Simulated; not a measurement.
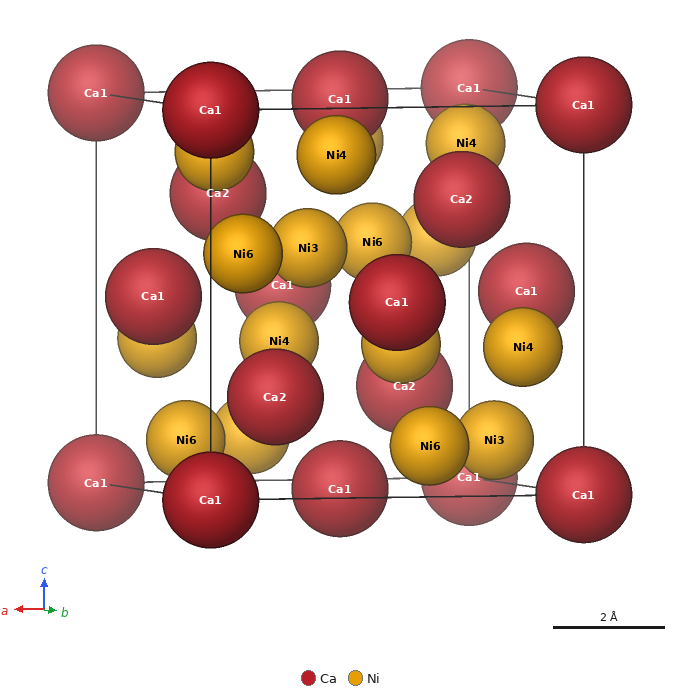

Figure 1. The structure (spheres-only view of the cell 4 times as large as that of the calculation, set on its symmetry axes, seen at an oblique angle; atoms are numbered from 1 in the order of the input).

**Single-point calculation of CaNi$_{2}$**

CaNi$_{2}$ (Fd-3m, 6 atoms in the cell), computed with DFT LDA, scalar-relativistic, plane waves, PAW, no spin polarisation.

The structure derives from a Materials Project entry. Figures and captions count atoms from 1; the log counts them from 0 in places.

Input file:
```yaml
crystal:
  lattice:
    - [0.0, 3.5262079718, 3.5262079718]
    - [3.5262079718, 0.0, 3.5262079718]
    - [3.5262079718, 3.5262079718, 0.0]
  atoms:
    - { symbol: Ca, position: [0.0, 0.0, 0.0] }
    - { symbol: Ca, position: [0.25, 0.25, 0.25] }
    - { symbol: Ni, position: [0.625, 0.625, 0.625] }
    - { symbol: Ni, position: [0.125, 0.625, 0.625] }
    - { symbol: Ni, position: [0.625, 0.125, 0.625] }
    - { symbol: Ni, position: [0.625, 0.625, 0.125] }
basis:
  ecutwfc: 420
  ecutrho_ratio: 4
kpoints:
  mp_grid: { grid: [10, 10, 10] }
hamiltonian:
  xc: lda
scf:
  occupations: { method: gaussian, width: 0.05 }
output:
  forces: true
  stress: true
  eigenvalues: true
```

Run on 4 threads of Intel Xeon @ 2.50GHz (Skylake/Cascade Lake), 128 GiB of memory available, shared host.

Command:
```bash
dft run input.yaml --threads 4 --pin off --max-ram 10240MiB --backend cpu --events-out ev --progress --plain --runs-dir out
```

Log:
```
Engine: dft, x86_64-unknown-linux-gnu
Pseudopotentials: kind: paw
Pseudopotential: Ca, paw, valence charge 10, recommended cutoff 420 eV (normal), Ca.paw
Pseudopotential: Ni, paw, valence charge 18, recommended cutoff 420 eV (normal), Ni.paw
Functional definition: SPW92
  exchange = slater_x
  correlation = pw_c
Crystal: 6 atoms, lattice volume = 87.691 Å³
Basis set: ecut = 420 eV, 1687 PW (Γ)
Bands: 56, of which v1, the nominal top of the filled ones, is band 46 counted from 1 (45 counted from 0)
Symmetry: 48 space group operations
Space group: Fd-3m (ITA 227), of the structure as read, at distance tolerance 4.4e-5 Å
k-points: 47 of 1000
Non-local potential: Ca, projectors of the file, l = 0: 3, l = 1: 2, l = 2: 2
Non-local potential: Ni, projectors of the file, l = 0: 3, l = 1: 2, l = 2: 3, l = 3: 1
PAW form: soft (Blöchl's): semilocal exchange-correlation on the pseudo side does not see the compensation charge
PAW frozen core: Ca, regenerated for the run's functional, and the local potential with it (the file was generated under x = pbe(κ = 0.804, μ = 0.2195149727645171), c = pbe(β = 0.06672455060314922))
PAW frozen core: Ni, regenerated for the run's functional, and the local potential with it (the file was generated under x = pbe(κ = 0.804, μ = 0.2195149727645171), c = pbe(β = 0.06672455060314922))
PAW one-centre angular grid: Ca, 110 points (default); XC on 64 Gauss nodes
PAW one-centre angular grid: Ni, 590 points (default); XC on 64 Gauss nodes
Initial density: superposition of atomic densities (neutral atoms: chi_scale 0, normalization atom), corrected by the library's trained network
Initial wavefunctions: pseudopotential atomic-orbital guess
Functional: x = slater, c = lda
SCF iter   1: F=—  HF=-26640.132629 eV  |F-HF|=—  |Δ(HF+E_count)|=         —  Δρ=1.84e-2  dr2=1.26e-1  ethr=1.77e-3  ⟨swp⟩=7.7  Hψ=11043  notcnv=0  defer=33
preconditioner: auto → Kerker (q_TF=auto, 2.750 Å⁻¹)  [metal: Δε(μ)=0.004 eV  Ē_g=8.840 eV  σ=0.050 eV  W_gap=0.04  n_scr=26 (ndim 8)  ℏωp=29.7 eV  f_vac=0.000  D(μ)=6.66/eV (n_scr^D=64)]
SCF iter   2: F=—  HF=-26640.107869 eV  |F-HF|=—  |Δ(HF+E_count)|=   2.48e-2  Δρ=8.25e-3  dr2=2.55e-2  ethr=1.37e-4  ⟨swp⟩=2.9  Hψ=5512  notcnv=0  defer=109
SCF iter   3: F=—  HF=-26640.103619 eV  |F-HF|=—  |Δ(HF+E_count)|=   4.25e-3  Δρ=9.68e-4  dr2=6.82e-4  ethr=2.77e-5  ⟨swp⟩=2.0  Hψ=3869  notcnv=0  defer=109
SCF iter   4: F=—  HF=-26640.103488 eV  |F-HF|=—  |Δ(HF+E_count)|=   1.31e-4  Δρ=4.54e-4  dr2=9.62e-5  ethr=7.41e-7  ⟨swp⟩=2.0  Hψ=3601  notcnv=0  defer=109
SCF iter   5: F=—  HF=-26640.103470 eV  |F-HF|=—  |Δ(HF+E_count)|=   1.85e-5  Δρ=1.45e-4  dr2=2.12e-5  ethr=1.05e-7  ⟨swp⟩=2.0  Hψ=3277  notcnv=0  defer=109
SCF iter   6: F=—  HF=-26640.103465 eV  |F-HF|=—  |Δ(HF+E_count)|=   4.49e-6  Δρ=7.49e-5  dr2=6.65e-6  ethr=2.31e-8  ⟨swp⟩=2.5  Hψ=3646  notcnv=0  defer=109
SCF iter   7: F=—  HF=-26640.103464 eV  |F-HF|=—  |Δ(HF+E_count)|=   1.06e-6  Δρ=2.76e-5  dr2=8.53e-7  ethr=7.23e-9  ⟨swp⟩=1.7  Hψ=2649  notcnv=0  defer=109
SCF iter   8: F=-26640.103464 eV  HF=-26640.103464 eV  |F-HF|=5.64e-9  |Δ(HF+E_count)|=   1.26e-7  Δρ=4.68e-6  dr2=1.14e-8  ethr=1.09e-10  ⟨swp⟩=8.3  Hψ=12710  notcnv=0
SCF 1 converged in 8 iterations: F = -26640.103464 eV  dr2 = 1.14e-8
  greatest PAW one-centre occupation: 1.001 electrons in one spin orbital (limit 2), on the Ni atom at site 5 (counted from 0), in its partial waves of l = 1
```

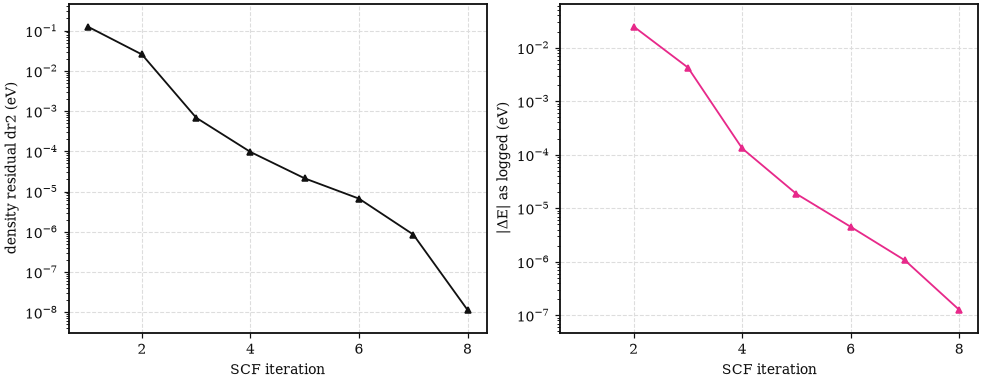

Figure 2. Convergence of the self-consistent field: density residual dr2 and size of the energy change against the SCF iteration. The residual falls at every step.

```
SCF converged after 8 iterations
Free energy (F): -26640.103464 eV
Harris-Foulkes:  -26640.103464 eV  (|F-HF|=5.64e-9)
Internal energy: -26640.095339 eV  (E = F + TS)
E sigma→0 (E₀):  -26640.099401 eV
Entropy (-TS):   -0.008125 eV (-1.354 meV/atom)
Fermi energy:    13.755754 eV
--- Per-component energies (eV) ---
  E_band       = -1557.223087
  E_kinetic    = 1703.116527
  E_local      = -18287.140870  (includes V_loc(G=0)·N_el)
  E_nonlocal   = 2694.155421
  E_hartree    = 7681.316850
  E_xc         = -611.609095
  E_vxc        = -781.709306  (∫ρ·V_xc dr)
  E_paw        = -7892.248356  (= ΣΔE_a)
  E_vpaw       = -2248.293037  (= ΣTr[D̂ρ^β])
  E_aug_tail   = 0.001862  (compensation charges beyond the density's cutoff)
  E_ewald      = -11929.990491
  E_core_change = 2.302813  (= ΣΔE_core)
  E_smearing   = -0.008125  (= −TS)
  E_closure    = -0.000000  (closes the sum)
  Σ components = -26640.103464   (vs F -26640.103464, Δ=0.00e0)
--- Forces (eV/Å), atoms counted from 1 ---
  atom   1  Ca    -0.00000000     0.00000000     0.00000000
  atom   2  Ca    -0.00000000    -0.00000000    -0.00000000
  atom   3  Ni     0.00000000    -0.00000000    -0.00000000
  atom   4  Ni     0.00000000    -0.00000000    -0.00000000
  atom   5  Ni     0.00000000     0.00000000     0.00000000
  atom   6  Ni     0.00000000    -0.00000000     0.00000000
  max |Σ_I F_I| component: 3.70e-17 eV/Å
--- Stress (GPa, compression-positive) ---
       -4.266709      -0.000000       0.000000
       -0.000000      -4.266709       0.000000
        0.000000       0.000000      -4.266709
  P = ⅓ Tr σ = -4.2667 GPa (-42.667 kbar)
--- Band table (eV; the first three rows and the last of 47) ---
  k-point 0: bands = ["-88.2799", "-88.2569", "-88.2569", "-88.2569", "-49.3002", "-49.1637", "-49.1637", "-49.1637", "-49.0753", "-49.0753", "-49.0425", "-49.0425", "-49.0425", "-49.0114", "-49.0114", "-49.0114", "-26.0467", "-25.8440", "-7.5235", "-7.5235", "-7.5235", "-7.1357", "-7.1357", "-7.1357", "6.6273", "10.1535", "10.4921", "10.4921", "10.4921", "11.3677", "11.3677", "11.4033", "11.4033", "11.4033", "12.9014", "12.9014", "12.9014", "12.9542", "12.9542", "12.9542", "12.9994", "12.9994", "13.8895", "13.8895", "13.8895", "14.1597", "14.1597", "14.3604", "14.3604", "14.3604", "14.6120", "16.5070", "16.5070", "16.5070", "20.0242", "20.0242"]
  k-point 1: bands = ["-88.2795", "-88.2573", "-88.2569", "-88.2569", "-49.2972", "-49.1646", "-49.1628", "-49.1628", "-49.0747", "-49.0747", "-49.0447", "-49.0427", "-49.0427", "-49.0128", "-49.0128", "-49.0114", "-26.0429", "-25.8478", "-7.5288", "-7.5288", "-7.5246", "-7.1374", "-7.1302", "-7.1302", "6.7315", "10.1870", "10.5027", "10.5112", "10.5112", "11.3645", "11.3816", "11.3816", "11.4245", "11.4245", "12.8138", "12.8546", "12.8546", "12.8898", "12.8898", "12.9508", "12.9816", "12.9816", "13.6122", "13.6122", "13.8895", "14.0429", "14.3451", "14.3451", "14.4581", "14.6069", "14.6069", "16.4944", "16.4944", "16.8524", "19.9766", "19.9766"]
  k-point 2: bands = ["-88.2783", "-88.2585", "-88.2569", "-88.2569", "-49.2891", "-49.1672", "-49.1605", "-49.1605", "-49.0727", "-49.0727", "-49.0503", "-49.0434", "-49.0434", "-49.0164", "-49.0164", "-49.0114", "-26.0323", "-25.8583", "-7.5421", "-7.5421", "-7.5298", "-7.1393", "-7.1165", "-7.1165", "7.0337", "10.2481", "10.5502", "10.5650", "10.5650", "11.2547", "11.4152", "11.4152", "11.4980", "11.4980", "12.5759", "12.6895", "12.6895", "12.7212", "12.7212", "12.9420", "12.9682", "12.9682", "13.1853", "13.3064", "13.3064", "13.8895", "14.4659", "14.6907", "14.6907", "14.9687", "14.9687", "16.4566", "16.4566", "17.3861", "19.8540", "19.8540"]
  k-point 46: bands = ["-88.2684", "-88.2684", "-88.2569", "-88.2569", "-49.2228", "-49.2228", "-49.1442", "-49.1442", "-49.0691", "-49.0691", "-49.0544", "-49.0544", "-49.0371", "-49.0371", "-49.0248", "-49.0248", "-25.9452", "-25.9452", "-7.6366", "-7.6366", "-7.3366", "-7.3366", "-7.0301", "-7.0301", "9.3324", "9.3324", "10.9089", "10.9089", "11.3097", "11.3097", "11.3956", "11.3956", "11.5007", "11.5007", "11.8489", "11.8489", "12.0558", "12.0558", "12.2601", "12.2601", "12.6024", "12.6024", "12.7796", "12.7796", "13.2014", "13.2014", "14.0012", "14.0012", "16.1577", "16.1577", "16.6252", "16.6252", "17.6199", "17.6199", "18.8765", "18.8765"]
```

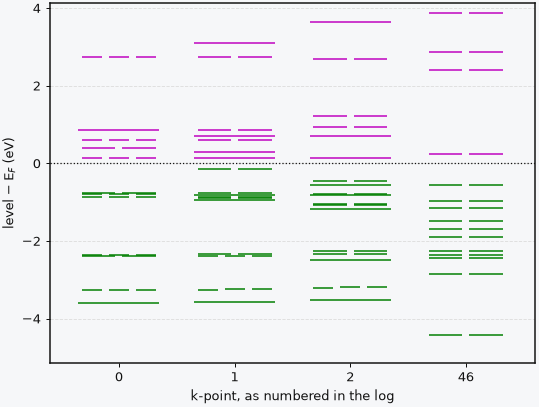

Figure 3. Kohn–Sham levels near the Fermi level (dotted) at the few k-points that the log prints; levels within 0.02 eV of each other stand side by side. The system is metallic on the full mesh.

Key numbers:

```csv
quantity,value
outcome,converged
space group (tolerance 0.01 Å),Fd-3m (227)
electrons treated,92
free energy,−26640.1035 eV
Fermi energy,13.756 eV
gap on the k-point mesh,none (metallic)
pressure,−4.27 GPa
largest force (length of the vector),under 0.001 eV/Å
wall time,6.2 s (CPU time 22 s)
peak memory,0.64 GiB
```

The run has no spin polarisation, so a magnetic state may lie lower.
